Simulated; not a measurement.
## Electronic structure of YbS in real space

```
Yb S
1.0
     5.71776    0.00000    0.00000
     0.00000    5.71776    0.00000
     0.00000    0.00000    5.71776
Yb S
4 4
Cartesian
  2.8589 0.0000 0.0000
  0.0000 2.8589 0.0000
  0.0000 0.0000 2.8589
  2.8589 2.8589 2.8589
  0.0000 0.0000 0.0000
  2.8589 2.8589 0.0000
  2.8589 0.0000 2.8589
  0.0000 2.8589 2.8589
```

Space group Fm-3m; the program warned that a starting moment wasn't kept; spin-polarised, but the moments vanished.

Theory: Kohn-Sham DFT of a periodic cell, HSE03, built-in PAW.

Core electrons are frozen (PAW), and the valence fields are smoothed inside the atomic spheres.

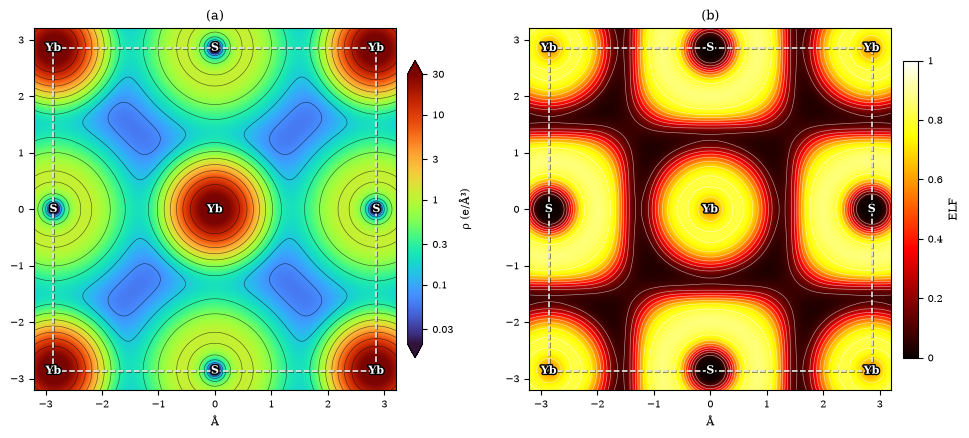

Figure 1. (a) valence electron density; (b) ELF on the (010) plane of the conventional cell.

### Read the bonding off the picture.

Atoms in the plane: Yb and S.
Yb–S (2.86 Å): ρ at the midpoint is about 0.22 e/Å³; the ELF peaks at about 0.85 in the valence shell of S, 0.9 Å from its nucleus, and drops to about 0.10 between the two atoms (no localised pair shows between them).
Between the atoms the lowest density in this plane is 0.06 e/Å³.
The features right at Yb lie inside the PAW spheres, where the map follows smoothed inner orbitals and isn't to be read closely.

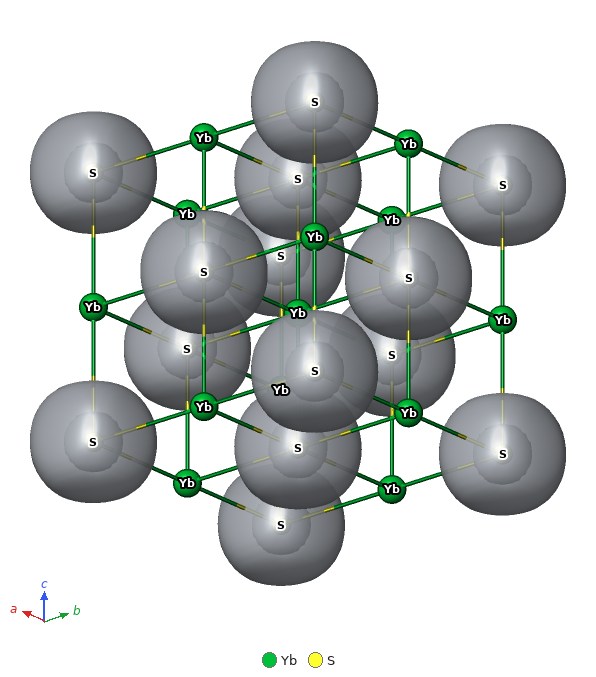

Figure 2. Isosurface of the electron localisation function at 0.75 (grey), seen at an oblique angle. Core shells and regions of very low density are left out. Sticks mark near contacts.

### Describe the localisation domains.

The ELF exceeds this value in four regions wrapped around S (the valence shell of each), counted in one cell of 8 atoms. Regions shared between cells count once.

### Does the calculation give a band gap?

It is gapped, with a Kohn–Sham gap of 0.84 eV on the k-point mesh, an upper bound to the gap of this method.

Run time: the HSE03 cell relaxation behind this (2 atoms in its input) took 76 s on 2 threads of Arm Neoverse V1, with a peak memory of 0.7 GiB. Command: `dft run input.yaml --threads 2 --pin off --max-ram 5632MiB --backend cpu --events-out ev --progress --plain --runs-dir out`. The host was shared, and the program was a development build.
